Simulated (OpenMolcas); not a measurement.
# A workflow on H2O+ (SMILES [OH2+])

Aim: a single-point energy (UHF/6-31G), then a single-point energy (CASSCF(3,3)/6-31G), then a single-point energy (CASPT2(3,3)/6-31G), then the energy (SC-NEVPT2(3,3)/6-31G), then a single-point energy (MRCI(3,3)/6-31G) of H2O+. 

The calculation is run with OpenMolcas 26.06.

**What is known from experiment.**

Rovibronic levels of the Ã⁺ state were measured by PFI-ZEKE photoelectron spectroscopy on a supersonic beam of water in rare gas [1]. Relative to the ground level of the cation, and with linear-molecule bending labels, the term values include 12493.9 ± 1.1 cm⁻¹ for an N = 1 level of Π(060), 13408.8 ± 1.1 cm⁻¹ for the 0₀₀ level of Σ(070) and 14334.4 ± 1.1 cm⁻¹ for the 1₁₁ level of Π(080), F₁ component [1]. These three agree within 1 cm⁻¹ with earlier experimental values tabulated in the same paper [1]. A level at 9920.5 ± 1.1 cm⁻¹ is assigned tentatively to 1₀₁ of Σ(030), from the only line observed and by analogy with Σ(070) [1]. All four levels contain several quanta of bending, so none of them gives the separation of the two potential minima; the matching calculation is one of rovibronic levels with Renner–Teller coupling, not a difference of static energies.

The geometry was retrieved by laser-induced electron diffraction (FT-LIED) on isolated molecules in a 3.2 µm laser field [2]. At 3.4 V/Å, Gaussian fits to the Fourier spectrum give an O–H distance of 1.24 ± 0.08 Å and an H–H distance of 2.04 ± 0.08 Å, from which the H–O–H angle is 111 ± 7° [2]. At 2.5, 3.1 and 3.8 V/Å the O–H distances are 1.14, 1.21 and 1.35 Å, with angles of 115, 117 and 109° [2]. The retrieved bond length rises with field, though the steps between neighbouring fields are comparable with the uncertainty quoted at 3.4 V/Å; the angles differ by little more than the uncertainty quoted at 3.4 V/Å. These are structures of the field-dressed cation: the usual field-free bond length is about 1.0 Å, so a calculation without the field should give a distinctly shorter bond.

Sources

[1] "High-resolution photoelectron-spectroscopic investigation of the H$_2$O$^+$ cation in its ${\mathrm {\tilde A^+}}$ electronic state" (2017, arXiv:1705.00974)
[2] "Imaging an isolated water molecule using a single electron wave packet" (2019, arXiv:1906.06998)

The runs below aren't set against these values.

## Step 1: The system as given

The species is H2O+ (3 atoms), meant as a doublet with charge +1. SMILES: `[OH2+]`. The O1–H3 distance was set to 2.511 Å, away from the relaxed value. At this shape a bond of the SMILES string is far longer than usual.

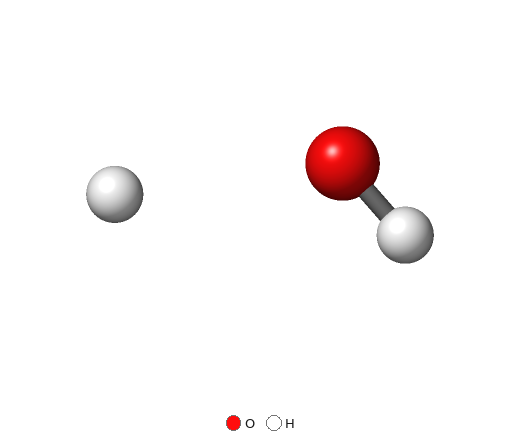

Viewed from a chosen angle; oxygen red, hydrogen white.

## Step 2: The energy at UHF/6-31G (run 1)

Input file step1.inp:

```
&GATEWAY
 BasLib
 $CurrDir
 Coord
 3
 angstrom
 O       -0.295891       1.669104       0.032163
 H        0.451859       2.156974       0.492493
 H       -0.232290      -0.828700      -0.220940
 Basis
 6-31G
 Group
 NoSym

&SEWARD

&SCF
 UHF
 Charge
 1
 Spin
 2
 Scramble
 0.25
 PrOrbitals
 1 1
```

The basis set 6-31G is read from a file made from the Basis Set Exchange's data (not shown).

Launch:

```bash
$ export MOLCAS_MEM=1860
$ pymolcas step1.inp > step1.log
```

The log of the run:

```text
--- Start Module: gateway ---
[...]
--- Stop Module: gateway /rc=_RC_ALL_IS_WELL_ ---
--- Start Module: seward ---
[...]
      Basis functions           13
--- Stop Module: seward /rc=_RC_ALL_IS_WELL_ ---
--- Start Module: scf ---
[...]
       Convergence after  20 Iterations
[...]
::    Total SCF energy                                -75.4498450764
[...]
      Total spin, S                                     0.8986259881
[...]
      Total electronic charge=    9.000000
      Total            charge=    1.000000
[...]
      Dipole Moment (debye):
      Origin of the operator (angstrom)=   -0.2505    1.5566    0.0438
                   X=  1.9730E+00               Y=  1.2998E+00               Z=  1.2160E+00           Total=  2.6572E+00
      Center of Charge (angstrom)
[...]
--- Stop Module: scf /rc=_RC_ALL_IS_WELL_ ---
[...]
```

Wall time 1.5 s (1 thread of Arm Neoverse V2, shared host); peak memory 0.37 GiB.

## Step 3: A single-point energy at CASSCF(3,3)/6-31G (run 2)

Input file step2.input:

```
* H2O CASSCF

&GATEWAY
 BasLib=$CurrDir
 Coord
 3
 angstrom
 O       -0.295891       1.669104       0.032163
 H        0.451859       2.156974       0.492493
 H       -0.232290      -0.828700      -0.220940
 Basis=6-31G
 Group=NoSym

&SEWARD

&RASSCF
 FileOrb=$CurrDir/step1.UnaOrb
 Spin=2
 Nactel=3 0 0
 Inactive=3
 Ras2=3
 OrbListing=Nothing
 OrbAppear=Compact
```

The basis set 6-31G is read from a file made from the Basis Set Exchange's data (not shown).

Launch:

```bash
$ export MOLCAS_MEM=1860
$ pymolcas step2.input > step2.log
```

The log of the run:

```text
--- Start Module: gateway ---
[...]
--- Stop Module: gateway /rc=_RC_ALL_IS_WELL_ ---
--- Start Module: seward ---
[...]
      Basis functions           13
--- Stop Module: seward /rc=_RC_ALL_IS_WELL_ ---
--- Start Module: rasscf ---
[...]
      Number of active orbitals                  3
[...]
      Spin quantum number                      0.5
[...]
      Active orbitals                            3
[...]
      Number of CSFs                             8
[...]
      Number of root(s) required                 1
[...]
      Convergence after 14 iterations
[...]
      printout of CI-coefficients larger than  0.05 for root  1
      energy=     -75.449276
      conf/sym  111     Coeff  Weight
             1  2u0  -0.79611 0.63379
             4  udu   0.34752 0.12077
             6  uud   0.20064 0.04026
             8  0u2  -0.45297 0.20518
      Natural orbitals and occupation numbers for root  1
      sym 1:   1.428603   1.000000   0.571397
      ************************************************************************************************************************
      *                                                    Final results                                                     *
[...]
::    RASSCF root number  1 Total energy:    -75.44927630
[...]
      Total electronic charge=    9.000000
      Total            charge=    1.000000
[...]
      Dipole Moment (debye):
      Origin of the operator (angstrom)=   -0.2505    1.5566    0.0438
                   X=  1.9871E+00               Y=  5.4217E-01               Z=  1.1365E+00           Total=  2.3525E+00
      Center of Charge (angstrom)
[...]
--- Stop Module: rasscf /rc=_RC_ALL_IS_WELL_ ---
[...]
```

It took 1.5 s on 1 thread of Arm Neoverse V2, shared host; peak memory 0.37 GiB.

## Step 4: The energy at CASPT2(3,3)/6-31G (run 3)

Input file step3.inp:

```
* H2O CASPT2

&GATEWAY
 BASLIB=$CurrDir
 COORD
 3
 angstrom
 O       -0.295891       1.669104       0.032163
 H        0.451859       2.156974       0.492493
 H       -0.232290      -0.828700      -0.220940
 BASIS=6-31G
 GROUP=NoSym

&SEWARD

&RASSCF
 FILEORB=$CurrDir/step2.RasOrb
 SPIN=2
 NACTEL=3 0 0
 INACTIVE=3
 RAS2=3
 ORBLISTING=Nothing
 ORBAPPEAR=Compact

&CASPT2
 IMAGINARY=0.1
 FROZEN=1
```

The basis set 6-31G is read from a file made from the Basis Set Exchange's data (not shown).

Launch:

```bash
$ export MOLCAS_MEM=1860
$ pymolcas step3.inp > step3.log
```

The log of the run:

```text
--- Start Module: gateway ---
[...]
--- Stop Module: gateway /rc=_RC_ALL_IS_WELL_ ---
[...]
      Basis functions           13
[...]
--- Start Module: rasscf ---
[...]
      Number of active orbitals                  3
[...]
      Spin quantum number                      0.5
[...]
      Active orbitals                            3
[...]
      Number of CSFs                             8
[...]
      Number of root(s) required                 1
[...]
      Convergence after  4 iterations
[...]
      printout of CI-coefficients larger than  0.05 for root  1
      energy=     -75.449276
      conf/sym  111     Coeff  Weight
             1  2u0  -0.79611 0.63379
             4  udu   0.34752 0.12077
             6  uud   0.20064 0.04026
             8  0u2  -0.45297 0.20519
      Natural orbitals and occupation numbers for root  1
      sym 1:   1.428602   1.000000   0.571398
      ************************************************************************************************************************
      *                                                    Final results                                                     *
[...]
::    RASSCF root number  1 Total energy:    -75.44927630
[...]
      Total electronic charge=    9.000000
      Total            charge=    1.000000
[...]
      Dipole Moment (debye):
      Origin of the operator (angstrom)=   -0.2505    1.5566    0.0438
                   X=  1.9871E+00               Y=  5.4218E-01               Z=  1.1365E+00           Total=  2.3525E+00
      Center of Charge (angstrom)
[...]
--- Stop Module: rasscf /rc=_RC_ALL_IS_WELL_ ---
--- Start Module: caspt2 ---
[...]
      E2 (Variational):          -0.0681505274
      Total energy:             -75.5174268266
[...]
      Reference weight:           0.97820
[...]
::    CASPT2 Root  1     Total energy:    -75.51742683
[...]
--- Stop Module: caspt2 /rc=_RC_ALL_IS_WELL_ ---
[...]
```

It took 1.5 s on 1 thread of Arm Neoverse V2, shared host; peak memory 0.37 GiB.

## Step 5: A single-point energy at SC-NEVPT2(3,3)/6-31G (run 4)

Input file step4.input:

```
* H2O NEVPT2
>>> EXPORT MOLCAS_PRINT=2

&GATEWAY
 BASLIB = $CurrDir
 COORD
 3
 angstrom
 O       -0.295891       1.669104       0.032163
 H        0.451859       2.156974       0.492493
 H       -0.232290      -0.828700      -0.220940
 BASIS = 6-31G
 GROUP = NoSym

&SEWARD

&RASSCF
 FILEORB = $CurrDir/step2.RasOrb
 SPIN = 2
 NACTEL = 3 0 0
 INACTIVE = 3
 RAS2 = 3
 ORBLISTING = Nothing
 ORBAPPEAR = Compact

&CASPT2
 SC-NEVPT2
 FROZEN = 1
```

The basis set 6-31G is read from a file made from the Basis Set Exchange's data (not shown).

Launch:

```bash
$ export MOLCAS_MEM=1860
$ pymolcas step4.input > step4.log
```

The log of the run:

```text
--- Start Module: gateway ---
[...]
--- Stop Module: gateway /rc=_RC_ALL_IS_WELL_ ---
[...]
      Basis functions           13
[...]
--- Start Module: rasscf ---
[...]
      Number of active orbitals                  3
[...]
      Spin quantum number                      0.5
[...]
      Active orbitals                            3
[...]
      Number of CSFs                             8
[...]
      Number of root(s) required                 1
[...]
      Convergence after  4 iterations
[...]
      printout of CI-coefficients larger than  0.05 for root  1
      energy=     -75.449276
      conf/sym  111     Coeff  Weight
             1  2u0  -0.79611 0.63379
             4  udu   0.34752 0.12077
             6  uud   0.20064 0.04026
             8  0u2  -0.45297 0.20519
      Natural orbitals and occupation numbers for root  1
      sym 1:   1.428602   1.000000   0.571398
      ************************************************************************************************************************
      *                                                    Final results                                                     *
[...]
::    RASSCF root number  1 Total energy:    -75.44927630
[...]
      Total electronic charge=    9.000000
      Total            charge=    1.000000
[...]
      Dipole Moment (debye):
      Origin of the operator (angstrom)=   -0.2505    1.5566    0.0438
                   X=  1.9871E+00               Y=  5.4218E-01               Z=  1.1365E+00           Total=  2.3525E+00
      Center of Charge (angstrom)
[...]
--- Stop Module: rasscf /rc=_RC_ALL_IS_WELL_ ---
--- Start Module: caspt2 ---
[...]
      E2 (Variational):          -0.0656623574
[...]
      E2 (Variational):          -0.0654289430
      Total energy:             -75.5147052422
[...]
      Reference weight:           0.97993
[...]
::    SC-NEVPT2 Root  1     Total energy:    -75.51470524
[...]
```

It took 1.4 s on 1 thread of Arm Neoverse V2, shared host; peak memory 0.37 GiB.

## Step 6: The energy at MRCI(3,3)/6-31G (run 5)

Input file step5.input:

```
&GATEWAY
  BASLIB=$CurrDir
  COORD
  3
  angstrom
  O       -0.295891       1.669104       0.032163
  H        0.451859       2.156974       0.492493
  H       -0.232290      -0.828700      -0.220940
  BASIS=6-31G
  GROUP=NoSym

&SEWARD

&RASSCF
  FILEORB=$CurrDir/step2.RasOrb
  SPIN=2
  NACTEL=3 0 0
  INACTIVE=3
  RAS2=3
  ORBLISTING=Nothing
  ORBAPPEAR=Compact

&MOTRA
  LUMORB
  FROZEN=1

&GUGA
  ELECTRONS=7
  SPIN=2
  INACTIVE=2
  ACTIVE=3
  CIALL=1

&MRCI
  SDCI
```

The basis set 6-31G is read from a file made from the Basis Set Exchange's data (not shown).

Launch:

```bash
$ export MOLCAS_MEM=1860
$ pymolcas step5.input > step5.log
```

The log of the run:

```text
--- Start Module: gateway ---
[...]
--- Stop Module: gateway /rc=_RC_ALL_IS_WELL_ ---
[...]
      Basis functions           13
[...]
      Number of active orbitals                  3
[...]
      Spin quantum number                      0.5
[...]
      Active orbitals                            3
[...]
      Number of CSFs                             8
[...]
      Number of root(s) required                 1
[...]
      Convergence after  4 iterations
[...]
      printout of CI-coefficients larger than  0.05 for root  1
      energy=     -75.449276
      conf/sym  111     Coeff  Weight
             1  2u0  -0.79611 0.63379
             4  udu   0.34752 0.12077
             6  uud   0.20064 0.04026
             8  0u2  -0.45297 0.20519
      Natural orbitals and occupation numbers for root  1
      sym 1:   1.428602   1.000000   0.571398
      ************************************************************************************************************************
      *                                                    Final results                                                     *
[...]
::    RASSCF root number  1 Total energy:    -75.44927630
[...]
      Dipole Moment (debye):
      Origin of the operator (angstrom)=   -0.2505    1.5566    0.0438
                   X=  1.9871E+00               Y=  5.4218E-01               Z=  1.1365E+00           Total=  2.3525E+00
      Center of Charge (angstrom)
[...]
       (But an ACPF correction will be computed)
       USE THE DEFAULT ACPF G-VALUE GFAC=  0.28571428571428570
[...]
                      CI ENERGY:   -75.52921301
[...]
                ACPF CORRECTION:    -0.00208807
[...]
      Total electronic charge=    9.000000
      Total            charge=    1.000000
[...]
     ACPF CORRECTION:     -0.00208807
[...]
  CI State   1     Total energy:    -75.52921301     QDav:     -0.00295417     QACPF:     -0.00208807
[...]
```

Wall time 1.5 s (1 thread of Arm Neoverse V2, shared host); peak memory 0.37 GiB.

## Step 7: Results

| quantity | value |
| --- | --- |
| run 1, UHF/6-31G: total energy | -75.44985 Eh |
| run 1, UHF/6-31G: HOMO energy (highest over α and β) | -18.71 eV |
| run 1, UHF/6-31G: LUMO energy (lowest over α and β) | -9.20 eV |
| run 1, UHF/6-31G: ⟨S²⟩ | 1.706 |
| run 2, CASSCF(3,3)/6-31G: total energy | -75.44928 Eh |
| run 3, CASPT2(3,3)/6-31G: total energy | -75.51743 Eh |
| run 4, SC-NEVPT2(3,3)/6-31G: total energy | -75.51471 Eh |
| run 5, MRCI(3,3)/6-31G: total energy | -75.52921 Eh |

⟨S²⟩ (run 1, UHF/6-31G) is 1.71 where a pure doublet has 0.75: the reference is spin-contaminated. Mulliken charges (run 1, UHF/6-31G) run from +0.05 on H3 to +0.58 on H2. Mulliken charges (run 2, CASSCF(3,3)/6-31G) run from +0.11 on H3 to +0.58 on H2; they depend strongly on the basis. Mulliken charges (run 3, CASPT2(3,3)/6-31G) of the CASSCF density run from +0.11 on H3 to +0.58 on H2; they depend strongly on the basis. Mulliken charges (run 5, MRCI(3,3)/6-31G) of the CASSCF density run from +0.11 on H3 to +0.58 on H2.
